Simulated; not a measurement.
# Run report: C₂HNS₂, single-point calculation

- system: C₂HNS₂, SMILES C#N.S=C=S
- method: RKS revPBE-D4/def2-TZVPPD

The geometry is a complex of two molecules. The geometry comes from this level: PBE0-D4/def2-TZVP.

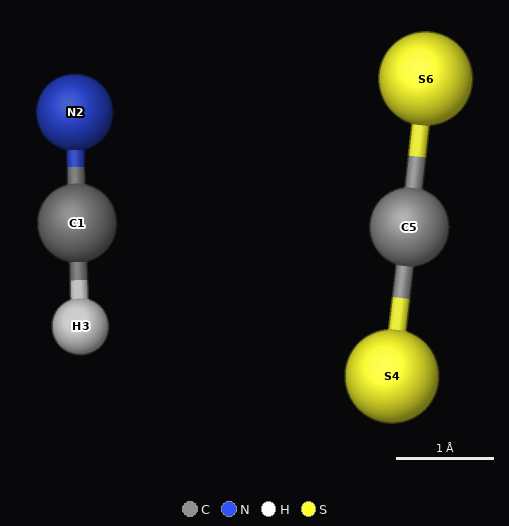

**Figure 1.** The input geometry (ball-and-stick view, seen at a tilt; atoms are numbered from 1 in the order of the input). Bond lengths as drawn: C–H 1.07 Å, C–N 1.15 Å and C–S 1.54 to 1.55 Å.

Input
```yaml
crystal:
  periodic: [false, false, false]
  atoms:
    - {symbol: C, position_ang: [-0.190220, -0.020046, -1.757388]}
    - {symbol: N, position_ang: [-1.332131, -0.060234, -1.672301]}
    - {symbol: H, position_ang: [0.875520, 0.017504, -1.827003]}
    - {symbol: S, position_ang: [1.728998, 0.072827, 1.422799]}
    - {symbol: C, position_ang: [0.213070, 0.020861, 1.756576]}
    - {symbol: S, position_ang: [-1.295239, -0.030913, 2.077316]}
basis:
  gaussian: {orbitals: "def2-TZVPPD.json"}
hamiltonian: {xc: {name: revPBE}, dispersion: d4}
```

Hardware: 4 threads of Arm Neoverse V2, 23 GiB of memory available, shared host.

Run as:
```bash
dft run in.yaml --threads 4 --pin off --events-out ev --progress --plain --max-ram 9574MiB
```

The program's output
```
Functional definition: revPBE
  name "revPBE"
  cite "Zhang & Yang, Phys. Rev. Lett. 80, 890 (1998) doi:10.1103/PhysRevLett.80.890"
  cite "Perdew, Burke & Ernzerhof, Phys. Rev. Lett. 77, 3865 (1996) doi:10.1103/PhysRevLett.77.3865"
  parameter kappa = 1.245
  parameter beta = 0.06672455060314922
  exchange = pbe_x(kappa = kappa, mu = beta*pi^2/3)
  correlation = pbe_c(beta = beta)
1222 factors; their error is unknown
mean field evaluation 1: about -25236.6921 eV, gradient 7.0e1 eV
mean field evaluation 2: about -25188.7489 eV, gradient 1.4e2 eV
mean field evaluation 4: about -25246.3512 eV, gradient 2.3e1 eV
mean field evaluation 8: about -25247.5007 eV, gradient 2.0e-1 eV
mean field evaluation 16: about -25247.4733 eV, gradient 1.5e-3 eV
mean field -25247.47332162 eV, -927.8275312175 hartree, gradient 3.5e-5 eV, S^2 0.000000; 0 other end points of the search recorded, 0 dependent functions left out
reference -25247.47340312 eV, -927.8275342124 hartree; 26, 26 occupied and 204, 204 virtual orbitals, 1222 factors
Total energy: -25247.86818953 eV, -927.8420423455 hartree
```

Key numbers

| quantity | value |
| --- | --- |
| outcome | converged |
| total energy | −25247.8682 eV |
| mean-field energy | −25247.4734 eV |
| dispersion energy | −0.3948 eV |
| SCF solution under orbital rotations | stable |
| wall time | 1.6 s (CPU time 5.9 s) |
| peak memory | 0.51 GiB |
